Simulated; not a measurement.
# The substitutional impurity N_F in LiF (Fm-3m) at charge −1

One charge state (−1) of a substitutional impurity in LiF (Fm-3m), run in a cell of 54 host atoms with 1 F taken out and 1 N put in.

Method: plane-wave PAW DFT, PBEsol; relaxation and single points of a defect supercell at fixed charge in a uniform background.

## Step 1: Starting point

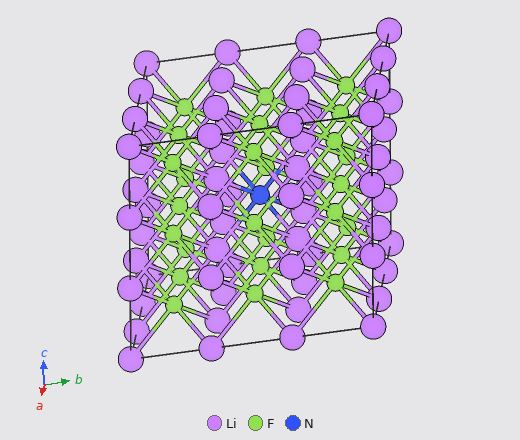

The starting structure, seen slightly off an axis (lithium purple, fluorine green, nitrogen blue). Bonds to atoms that aren't drawn are left out. Some periodic images of atoms are drawn too.

The cell holds 54 atoms: 27 Li, 26 F and 1 N. Cell: a = 8.499 Å, b = 8.499 Å, c = 8.499 Å, α = 60.0°, β = 60.0°, γ = 60.0°. It derives from LiF (space group Fm-3m). Nearest the centre at fractional (0.500, 0.500, 0.500): N28 at 0.00 Å, Li29 at 2.00 Å, Li35 at 2.00 Å, Li51 at 2.00 Å, Li47 at 2.00 Å, Li45 at 2.00 Å, Li33 at 2.00 Å, F12 at 2.83 Å. The cell carries charge −1.

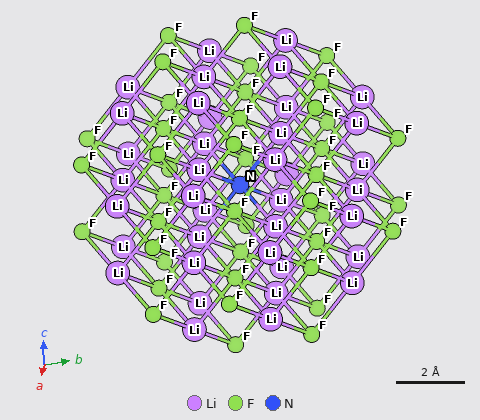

The atoms within 5 Å of the centre.

Screening for the image-charge correction: ε∞ = 2.09, ε0 = 9.46, from a response run on this crystal (DFPT, PBEsol) at that run's own cell.

The cell's shortest repeat is 8.5 Å.

Spin is on, and the cell's moment is fixed at 1 μB.

## Step 2: Relaxation, PBEsol

Random displacements of about 0.05 Å break the site symmetry at the start, so that the relaxation can reach a distorted minimum if there is one. Forces are taken at one point at (¼, ¼, ¼). The cell holds 1 electron more than the neutral one, with a uniform background that keeps it neutral on the whole. The electron count is odd, so at least one spin is unpaired; this run locks the moment at 1 μB.

File qm1_M1.relax/input.yaml:

```yaml
crystal:
  lattice:
    - [0.0, 6.00988155, 6.00988155]
    - [6.00988155, 0.0, 6.00988155]
    - [6.00988155, 6.00988155, 0.0]
  atoms:
    - { symbol: Li, position: [0.0, 0.0, 0.0] }
    - { symbol: F, position: [0.16666667, 0.16666667, 0.16666667] }
    - { symbol: Li, position: [0.0, 0.0, 0.33333333] }
    - { symbol: F, position: [0.16666667, 0.16666667, 0.5] }
    - { symbol: Li, position: [0.0, 0.0, 0.66666667] }
    - { symbol: F, position: [0.16666667, 0.16666667, 0.83333333] }
    - { symbol: Li, position: [0.0, 0.33333333, 0.0] }
    - { symbol: F, position: [0.16666667, 0.5, 0.16666667] }
    - { symbol: Li, position: [0.0, 0.33333333, 0.33333333] }
    - { symbol: F, position: [0.16666667, 0.5, 0.5] }
    - { symbol: Li, position: [0.0, 0.33333333, 0.66666667] }
    - { symbol: F, position: [0.16666667, 0.5, 0.83333333] }
    - { symbol: Li, position: [0.0, 0.66666667, 0.0] }
    - { symbol: F, position: [0.16666667, 0.83333333, 0.16666667] }
    - { symbol: Li, position: [0.0, 0.66666667, 0.33333333] }
    - { symbol: F, position: [0.16666667, 0.83333333, 0.5] }
    - { symbol: Li, position: [0.0, 0.66666667, 0.66666667] }
    - { symbol: F, position: [0.16666667, 0.83333333, 0.83333333] }
    - { symbol: Li, position: [0.33333333, 0.0, 0.0] }
    - { symbol: F, position: [0.5, 0.16666667, 0.16666667] }
    - { symbol: Li, position: [0.33333333, 0.0, 0.33333333] }
    - { symbol: F, position: [0.5, 0.16666667, 0.5] }
    - { symbol: Li, position: [0.33333333, 0.0, 0.66666667] }
    - { symbol: F, position: [0.5, 0.16666667, 0.83333333] }
    - { symbol: Li, position: [0.33333333, 0.33333333, 0.0] }
    - { symbol: F, position: [0.5, 0.5, 0.16666667] }
    - { symbol: Li, position: [0.33333333, 0.33333333, 0.33333333] }
    - { symbol: "N", position: [0.5, 0.5, 0.5] }
    - { symbol: Li, position: [0.33333333, 0.33333333, 0.66666667] }
    - { symbol: F, position: [0.5, 0.5, 0.83333333] }
    - { symbol: Li, position: [0.33333333, 0.66666667, 0.0] }
    - { symbol: F, position: [0.5, 0.83333333, 0.16666667] }
    - { symbol: Li, position: [0.33333333, 0.66666667, 0.33333333] }
    - { symbol: F, position: [0.5, 0.83333333, 0.5] }
    - { symbol: Li, position: [0.33333333, 0.66666667, 0.66666667] }
    - { symbol: F, position: [0.5, 0.83333333, 0.83333333] }
    - { symbol: Li, position: [0.66666667, 0.0, 0.0] }
    - { symbol: F, position: [0.83333333, 0.16666667, 0.16666667] }
    - { symbol: Li, position: [0.66666667, 0.0, 0.33333333] }
    - { symbol: F, position: [0.83333333, 0.16666667, 0.5] }
    - { symbol: Li, position: [0.66666667, 0.0, 0.66666667] }
    - { symbol: F, position: [0.83333333, 0.16666667, 0.83333333] }
    - { symbol: Li, position: [0.66666667, 0.33333333, 0.0] }
    - { symbol: F, position: [0.83333333, 0.5, 0.16666667] }
    - { symbol: Li, position: [0.66666667, 0.33333333, 0.33333333] }
    - { symbol: F, position: [0.83333333, 0.5, 0.5] }
    - { symbol: Li, position: [0.66666667, 0.33333333, 0.66666667] }
    - { symbol: F, position: [0.83333333, 0.5, 0.83333333] }
    - { symbol: Li, position: [0.66666667, 0.66666667, 0.0] }
    - { symbol: F, position: [0.83333333, 0.83333333, 0.16666667] }
    - { symbol: Li, position: [0.66666667, 0.66666667, 0.33333333] }
    - { symbol: F, position: [0.83333333, 0.83333333, 0.5] }
    - { symbol: Li, position: [0.66666667, 0.66666667, 0.66666667] }
    - { symbol: F, position: [0.83333333, 0.83333333, 0.83333333] }
  host:
    repeats: [3, 3, 3]
    atoms:
      - { symbol: Li, position: [0.0, 0.0, 0.0] }
      - { symbol: F, position: [0.5, 0.5, 0.5] }
total_charge: -1
basis:
  ecutwfc: 420
  xc_grid: 2
hamiltonian:
  xc: pbesol
  pseudopotentials: { kind: paw, paw: { folder: soft_1 }, xc_functional: pbe }
kpoints:
  mp_grid: { grid: [1, 1, 1], shift: [0.25, 0.25, 0.25] }
magnetization:
  spin_polarized: true
  initial_magnetization: 1
  spin_locking: { lock_magnetization: hard }
scf:
  occupations: { method: fixed }
  max_iter: 60
output:
  forces: true
  charged_corrections:
    epsilon: 2.09
    static_epsilon: 9.46
    defect_position: [0.5, 0.5, 0.5]
relax:
  f_tol: 0.02
  max_steps: 80
  random_displacement: { amplitude: 0.05, seed: 1662 }
checkpoint:
  write: "../qm1_M1.relax.run"
  compress: false
  write_wavefunctions: true
  write_every: 100000
```

The run is started by

```console
$ dft run input.yaml --threads 4 --pin off --max-ram 7536MiB --backend cpu --events-out ev --progress --plain --runs-dir out
```

Numbers of over 12 decimals in the logs are rounded to 6 here.

The log of the run:

```text
[... repeated set-up lines and file paths are left out, and long positions are rounded to six places ...]
Engine: dft, aarch64-unknown-linux-gnu
Pseudopotentials: kind: paw
Pseudopotential: Li, paw, valence charge 3, recommended cutoff 420 eV (normal), soft_1/Li.paw
Pseudopotential: F, paw, valence charge 7, recommended cutoff 420 eV (normal), soft_1/F.paw
Pseudopotential: N, paw, valence charge 5, recommended cutoff 420 eV (normal), soft_1/N.paw
Functional definition: PBEsol
  exchange = pbesol_x
  correlation = pbesol_c
Crystal: 54 atoms, lattice volume = 434.138 Å³
Basis set: ecut = 420 eV, 8441 PW (Γ), exchange–correlation on 120×120×120 points (8 copies of the dense FFT grid, shifted against one another)
Bands: 189, of which v1, the nominal top of the filled ones, is band 135 counted from 1 (134 counted from 0)
Symmetry: 1 space group operations
k-points: 1
Non-local potential: Li, projectors of the file, l = 0: 3, l = 1: 2, l = 2: 1
Non-local potential: F, projectors of the file, l = 0: 2, l = 1: 2, l = 2: 1
Non-local potential: N, projectors of the file, l = 0: 2, l = 1: 2, l = 2: 1
PAW form: soft (Blöchl's): semilocal exchange-correlation on the pseudo side does not see the compensation charge
PAW frozen core: F, regenerated for the run's functional, and the local potential with it (the file was generated under x = pbe(κ = 0.804, μ = 0.219515), c = pbe(β = 0.066725))
PAW frozen core: N, regenerated for the run's functional, and the local potential with it (the file was generated under x = pbe(κ = 0.804, μ = 0.219515), c = pbe(β = 0.066725))
PAW one-centre angular grid: Li, 110 points (default); XC on 64 Gauss nodes
PAW one-centre angular grid: F, 110 points (default); XC on 64 Gauss nodes
PAW one-centre angular grid: N, 110 points (default); XC on 64 Gauss nodes
Initial density: superposition of atomic densities (chi_scale 0.1, normalization cell, long waves kept (reshape's long-wave potential 0.31 eV rms))
Starting moments: Σ|m| = 1 μB on 54 of 54 sites
Initial wavefunctions: pseudopotential atomic-orbital guess
Functional: x = pbesol(κ = 0.804, μ = 0.123457), c = pbesol(β = 0.046)
SCF iter   1: F=—  HF=-26752.286806 eV  |F-HF|=—  |Δ(HF+E_count)|=         —  Δρ=5.60e-2 (↑4.86e-2 ↓5.60e-2)  dr2=6.41e1  dr2_m=3.48e-1  M=1.000 μB ∫|m|=1.030 μB  β_m=0.30  ethr=3.10e-3  ⟨swp⟩=4.0  Hψ=1227  notcnv=0  defer=90
preconditioner: auto → Resta (q_TF=auto, 2.519 Å⁻¹)  ε∞=2.9  [insulator: Δε(μ)=0.065 eV  Ē_g=19.212 eV  n_scr=112 (ndim 8)  ℏωp=26.1 eV  f_vac=0.000  ε∞_Penn≈2.9]
spin=Collinear: Resta preconditioning applied to the charge; magnetization (m = ρ↑ − ρ↓) channel mixes plain (no charge-response kernel on spin).
SCF iter   2: F=—  HF=-26742.335038 eV  |F-HF|=—  |Δ(HF+E_count)|=    9.95e0  Δρ=2.89e-2 (↑2.38e-2 ↓2.89e-2)  dr2=8.50e0  dr2_m=6.00e-1  M=1.000 μB ∫|m|=1.077 μB  β_m=0.35  ethr=3.10e-3  ⟨swp⟩=2.5  Hψ=573  notcnv=0  defer=99
SCF iter   3: F=—  HF=-26742.438707 eV  |F-HF|=—  |Δ(HF+E_count)|=   1.04e-1  Δρ=1.82e-2 (↑1.45e-2 ↓1.82e-2)  dr2=3.23e0  dr2_m=2.32e-1  M=1.000 μB ∫|m|=1.069 μB  β_m=0.55  ethr=3.10e-3  ⟨swp⟩=2.0  Hψ=398  notcnv=0  defer=105
SCF iter   4: F=—  HF=-26742.461768 eV  |F-HF|=—  |Δ(HF+E_count)|=   2.31e-2  Δρ=4.63e-3 (↑4.39e-3 ↓4.63e-3)  dr2=2.75e-1  dr2_m=4.66e-3  M=1.000 μB ∫|m|=1.079 μB  β_m=0.53  ethr=1.20e-3  ⟨swp⟩=2.0  Hψ=563  notcnv=0  defer=103
SCF iter   5: F=—  HF=-26742.413814 eV  |F-HF|=—  |Δ(HF+E_count)|=   4.80e-2  Δρ=1.62e-3 (↑1.34e-3 ↓1.62e-3)  dr2=2.15e-2  dr2_m=6.06e-4  M=1.000 μB ∫|m|=1.084 μB  β_m=0.76  ethr=1.02e-4  ⟨swp⟩=2.0  Hψ=574  notcnv=0  defer=105
SCF iter   6: F=—  HF=-26742.424789 eV  |F-HF|=—  |Δ(HF+E_count)|=   1.10e-2  Δρ=5.18e-4 (↑4.17e-4 ↓5.18e-4)  dr2=2.29e-3  dr2_m=1.38e-4  M=1.000 μB ∫|m|=1.084 μB  β_m=0.75  ethr=8.00e-6  ⟨swp⟩=2.0  Hψ=571  notcnv=0  defer=105
SCF iter   7: F=—  HF=-26742.425360 eV  |F-HF|=—  |Δ(HF+E_count)|=   5.71e-4  Δρ=3.05e-4 (↑1.58e-4 ↓3.05e-4)  dr2=4.82e-4  dr2_m=7.98e-5  M=1.000 μB ∫|m|=1.084 μB  β_m=0.73  ethr=8.51e-7  ⟨swp⟩=2.0  Hψ=505  notcnv=0  defer=105
SCF iter   8: F=—  HF=-26742.425338 eV  |F-HF|=—  |Δ(HF+E_count)|=   2.18e-5  Δρ=1.99e-4 (↑5.27e-5 ↓1.99e-4)  dr2=1.17e-4  dr2_m=4.78e-5  M=1.000 μB ∫|m|=1.084 μB  β_m=0.86  ethr=1.79e-7  ⟨swp⟩=2.0  Hψ=500  notcnv=0  defer=105
SCF iter   9: F=—  HF=-26742.425407 eV  |F-HF|=—  |Δ(HF+E_count)|=   6.92e-5  Δρ=1.47e-4 (↑4.00e-5 ↓1.47e-4)  dr2=5.48e-5  dr2_m=2.35e-5  M=1.000 μB ∫|m|=1.083 μB  β_m=0.93  ethr=4.36e-8  ⟨swp⟩=2.5  Hψ=517  notcnv=0  defer=105
SCF iter  10: F=—  HF=-26742.425436 eV  |F-HF|=—  |Δ(HF+E_count)|=   2.86e-5  Δρ=1.28e-4 (↑4.58e-5 ↓1.28e-4)  dr2=4.82e-5  dr2_m=1.66e-5  M=1.000 μB ∫|m|=1.083 μB  β_m=0.97  ethr=2.04e-8  ⟨swp⟩=2.5  Hψ=488  notcnv=0  defer=105
SCF iter  11: F=—  HF=-26742.425491 eV  |F-HF|=—  |Δ(HF+E_count)|=   5.53e-5  Δρ=7.05e-5 (↑4.91e-5 ↓7.05e-5)  dr2=3.45e-5  dr2_m=2.26e-6  M=1.000 μB ∫|m|=1.083 μB  β_m=0.88  ethr=1.79e-8  ⟨swp⟩=3.0  Hψ=597  notcnv=0  defer=105
SCF iter  12: F=—  HF=-26742.425489 eV  |F-HF|=—  |Δ(HF+E_count)|=   1.94e-6  Δρ=1.86e-5 (↑1.86e-5 ↓1.73e-5)  dr2=2.98e-6  dr2_m=4.58e-7  M=1.000 μB ∫|m|=1.083 μB  β_m=0.89  ethr=3.72e-9  ⟨swp⟩=2.0  Hψ=905  notcnv=0
SCF iter  13: F=-26742.425490 eV  HF=-26742.425490 eV  |F-HF|=1.85e-7  |Δ(HF+E_count)|=   5.91e-7  Δρ=9.40e-6 (↑6.18e-6 ↓9.40e-6)  dr2=4.85e-7  dr2_m=7.24e-8  M=1.000 μB ∫|m|=1.083 μB  ethr=1.11e-9  ⟨swp⟩=4.0  Hψ=822  notcnv=0
SCF 1 converged in 13 iterations: F = -26742.425490 eV  dr2 = 4.85e-7
  greatest PAW one-centre occupation: 1.000 electrons in one spin orbital (limit 2), on the Li atom at site 50 (counted from 0), in its partial waves of l = 0
relax step   1: F+E_penalty+E_count = -26742.42548960 eV  Δ(F+E_penalty+E_count) = +0.000e0 eV  max|allowed force component| = 1.037e0 eV/Å  Δτ_max = 0.0000 Å  (13 SCF iters, dr2 threshold 1.00e-5 eV, accepted)
[... the SCF cycles and remarks between the steps are left out from here to the last step ...]
relax step   2: F+E_penalty+E_count = -26743.12181234 eV  Δ(F+E_penalty+E_count) = -6.963e-1 eV  max|allowed force component| = 4.976e-1 eV/Å  Δτ_max = 0.0815 Å  (7 SCF iters, dr2 threshold 6.72e-5 eV, accepted)
relax step   3: F+E_penalty+E_count = -26743.38353043 eV  Δ(F+E_penalty+E_count) = -2.617e-1 eV  max|allowed force component| = 1.099e-1 eV/Å  Δτ_max = 0.0768 Å  (10 SCF iters, dr2 threshold 1.55e-5 eV, accepted)
relax step   4: F+E_penalty+E_count = -26743.39226292 eV  Δ(F+E_penalty+E_count) = -8.732e-3 eV  max|allowed force component| = 5.666e-2 eV/Å  Δτ_max = 0.0240 Å  (10 SCF iters, dr2 threshold 7.55e-7 eV, accepted)
relax step   5: F+E_penalty+E_count = -26743.39540523 eV  Δ(F+E_penalty+E_count) = -3.142e-3 eV  max|allowed force component| = 1.396e-2 eV/Å  Δτ_max = 0.0145 Å  (10 SCF iters, accepted)
SCF iter   1: F=—  HF=-26743.395163 eV  |F-HF|=—  |Δ(HF+E_count)|=         —  Δρ=2.53e-4 (↑1.53e-4 ↓2.53e-4)  dr2=2.97e-4  dr2_m=3.56e-5  M=1.000 μB ∫|m|=1.083 μB  β_m=0.30  ethr=1.24e-6  ⟨swp⟩=4.0  Hψ=689  notcnv=0  defer=105
SCF iter   2: F=—  HF=-26743.395212 eV  |F-HF|=—  |Δ(HF+E_count)|=   4.86e-5  Δρ=1.93e-4 (↑1.08e-4 ↓1.93e-4)  dr2=1.65e-4  dr2_m=2.36e-5  M=1.000 μB ∫|m|=1.083 μB  β_m=0.65  ethr=1.10e-7  ⟨swp⟩=1.5  Hψ=476  notcnv=0  defer=92
SCF iter   3: F=—  HF=-26743.395264 eV  |F-HF|=—  |Δ(HF+E_count)|=   5.23e-5  Δρ=5.20e-5 (↑2.15e-5 ↓5.20e-5)  dr2=9.54e-6  dr2_m=3.12e-6  M=1.000 μB ∫|m|=1.083 μB  β_m=0.67  ethr=6.13e-8  ⟨swp⟩=2.0  Hψ=513  notcnv=0  defer=92
SCF iter   4: F=—  HF=-26743.395830 eV  |F-HF|=—  |Δ(HF+E_count)|=   5.66e-4  Δρ=3.59e-5 (↑1.16e-5 ↓3.59e-5)  dr2=2.96e-6  dr2_m=1.55e-6  M=1.000 μB ∫|m|=1.083 μB  β_m=0.83  ethr=3.55e-9  ⟨swp⟩=2.0  Hψ=449  notcnv=0  defer=92
SCF iter   5: F=—  HF=-26743.395834 eV  |F-HF|=—  |Δ(HF+E_count)|=   3.51e-6  Δρ=1.51e-5 (↑8.93e-6 ↓1.51e-5)  dr2=1.08e-6  dr2_m=1.64e-7  M=1.000 μB ∫|m|=1.083 μB  β_m=0.86  ethr=1.10e-9  ⟨swp⟩=2.5  Hψ=595  notcnv=0  defer=92
SCF iter   6: F=—  HF=-26743.395834 eV  |F-HF|=—  |Δ(HF+E_count)|=   1.75e-7  Δρ=5.50e-6 (↑5.50e-6 ↓5.45e-6)  dr2=3.46e-7  dr2_m=4.46e-9  M=1.000 μB ∫|m|=1.083 μB  β_m=0.78  ethr=4.02e-10  ⟨swp⟩=2.5  Hψ=510  notcnv=0  defer=92
SCF iter   7: F=-26743.395834 eV  HF=-26743.395834 eV  |F-HF|=7.68e-9  |Δ(HF+E_count)|=   5.34e-8  Δρ=1.11e-6 (↑9.48e-7 ↓1.11e-6)  dr2=1.33e-8  dr2_m=4.95e-10  M=1.000 μB ∫|m|=1.083 μB  ethr=3.72e-11  ⟨swp⟩=1.5  Hψ=842  notcnv=0
SCF 6 converged in 7 iterations: F = -26743.395834 eV  dr2 = 1.33e-8
relax step   6: F+E_penalty+E_count = -26743.39583377 eV  Δ(F+E_penalty+E_count) = -4.285e-4 eV  max|allowed force component| = 9.761e-3 eV/Å  Δτ_max = 0.0035 Å  (7 SCF iters, accepted)
NSCF: frozen V_eff on 1 k-points
the band table was solved once a step of the walk had ended and its energy, with any forces and stress, was formed, with the checks that follow a solve (1809 applications of the Hamiltonian). They found nothing against the state; [...]
SCF converged after 7 iterations
Stability checked in part: among states of this total moment the steps that led to this state did not find it unstable. No probe was made; neither looks for a lower state of another moment (fixed_total_moment; see scf.lower_state_search)
Magnetization: 1.0000 μB (135.0000 up, 134.0000 down)
Absolute magnetization: 1.0815 μB (∫|ρ↑−ρ↓|, with the PAW one-centre terms)
Spin contamination: 0.0029 ħ² per cell (⟨S²⟩ above its minimum at these occupations)
Per-site moments (μB) at R_I (Å): [(2.3295934925618583e-6, 0.822528), (-3.745236707192089e-5, 0.823522), (-9.688845438269952e-6, 0.799526), [... 51 left out ...]
Free energy (F): -26743.395834 eV
Harris-Foulkes:  -26743.395834 eV  (|F-HF|=7.68e-9)
Internal energy: -26743.395834 eV  (E = F + TS)
E sigma→0 (E₀):  -26743.395834 eV
Fermi energy:    5.672764 (↑ 5.217587, ↓ 5.672764) eV
--- Per-component energies (eV) ---
  E_band       = -3100.804989
  E_kinetic    = 5768.122335
  E_local      = -17170.513531  (includes V_loc(G=0)·N_el)
  E_nonlocal   = 1792.523393
  E_hartree    = 5926.877722
  E_xc         = -2308.512969
  E_vxc        = -2981.400350  (∫ρ·V_xc dr)
  E_paw        = -5891.664211  (= ΣΔE_a)
  E_vpaw       = -2363.316654  (= ΣTr[D̂ρ^β])
  E_aug_tail   = 0.026480  (compensation charges beyond the density's cutoff)
  E_ewald      = -14861.386659
  E_core_change = 1.131608  (= ΣΔE_core)
  E_smearing   = -0.000000  (= −TS)
  E_closure    = 0.000000  (closes the sum)
  E_deformation_potential = -15.827212  (in the stress; not in F)
  Σ components = -26743.395834   (vs F -26743.395834, Δ=0.00e0)
--- Forces (eV/Å), atoms counted from 1 ---
  atom   1  Li     0.00007809     0.00126384    -0.00139782
  atom   2  F      0.00162883    -0.00120138    -0.00241574
  [... 7 atoms left out ...]
  atom  10  F      0.00188718    -0.00292454    -0.00339661
  [... 13 atoms left out ...]
  atom  24  F      0.00220812     0.00192971    -0.00062501
  [... 3 atoms left out ...]
  atom  28  N      0.00115985    -0.00069306     0.00164151
  atom  29  Li    -0.00386714     0.00580794     0.00269919
  [... 2 atoms left out ...]
  atom  32  F      0.00006509    -0.00254670     0.00148678
  atom  33  Li    -0.00174388    -0.00389178     0.00525569
  [... 1 atom left out ...]
  atom  35  Li     0.00419100     0.00178747     0.00457486
  [... 9 atoms left out ...]
  atom  45  Li    -0.00178567    -0.00021687    -0.00430872
  [... 1 atom left out ...]
  atom  47  Li     0.00037808     0.00168670    -0.00741868
  [... 3 atoms left out ...]
  atom  51  Li     0.00156328    -0.00557647    -0.00202349
  [... 3 atoms left out ...]
  max |Σ_I F_I| component: 1.43e-5 eV/Å
--- Charged-cell corrections in eV (Makov–Payne, q = -1.000 e, ε = 9.460) ---
  F (periodic)     = -26743.395834  (uncorrected; the corrections below are reported, never added to it)
  E_corr1          = +0.290309  (monopole, q²α_M/2εL)
  F Makov-Payne    = -26743.105524  (F + E_corr1; no measured alignment; for a localised charge, not one spread in a band: unchecked)
  no potential alignment in this run, which stands beside a crystal: run the host's input off dft write-host-input, and read the two finished runs by dft place-levels (neither reads a slab, a wire or a sheet, whose cell leaves a vacuum)
--- Band table (eV) ---
  k-point 0 ↑: bands = ["-39.3447", "-39.3337", "-39.3285", "-39.3162", [... 181 left out ...] "18.3712", "18.4085", "18.9350", "19.1307"]
  k-point 0 ↓: bands = ["-39.3447", "-39.3338", "-39.3286", "-39.3163", [... 181 left out ...] "18.4073", "18.4386", "18.9564", "19.1381"]
--- Relaxed structure (6 steps of the walk, 6 accepted, 0 SCFs on fresh bases) ---
  F+E_penalty+E_count = -26743.39583377 eV   max|allowed force component| = 9.761e-3 eV/Å
  atoms:
    - { symbol: Li, position: [-0.000584, 0.000437, 7.260891575180653e-5] }
    - { symbol: F, position: [0.166879, 0.167398, 0.165183] }
    [... 7 atoms left out ...]
    - { symbol: F, position: [0.155677, 0.500365, 0.500129] }
    [... 13 atoms left out ...]
    - { symbol: F, position: [0.499502, 0.162052, 0.838156] }
    [... 3 atoms left out ...]
    - { symbol: N, position: [0.499442, 0.500230, 0.500188] }
    - { symbol: Li, position: [0.338260, 0.340482, 0.651506] }
    [... 2 atoms left out ...]
    - { symbol: F, position: [0.499317, 0.838541, 0.162184] }
    - { symbol: Li, position: [0.330694, 0.659684, 0.348212] }
    [... 1 atom left out ...]
    - { symbol: Li, position: [0.339354, 0.668361, 0.652819] }
    [... 9 atoms left out ...]
    - { symbol: Li, position: [0.659453, 0.332314, 0.347339] }
    [... 1 atom left out ...]
    - { symbol: Li, position: [0.668239, 0.341087, 0.652109] }
    [... 3 atoms left out ...]
    - { symbol: Li, position: [0.660349, 0.660288, 0.348918] }
    [... 3 atoms left out ...]
```

Wall time 66 s (4 threads of Arm Neoverse V1, shared host); peak memory 1.2 GiB; 4.2 min of CPU time.

(Continued in part 2 of 2.)

[Logs are printed without paths, hosts, clocks, repeated set-up lines and the standing remarks that a program may print on its own settings, such as how far it seeks lower states.]

[Hosts, paths, dates, database ids (printed as entryN), source tags and the programs' standing remarks are cut or masked in the printed files.]

[A defect's name tells the site on which it was built; relaxed atoms can leave that site.]

[For some hosts the program warned that the k-mesh of the response run may be too coarse for force constants and the static dielectric constant; such warnings are not shown here.]
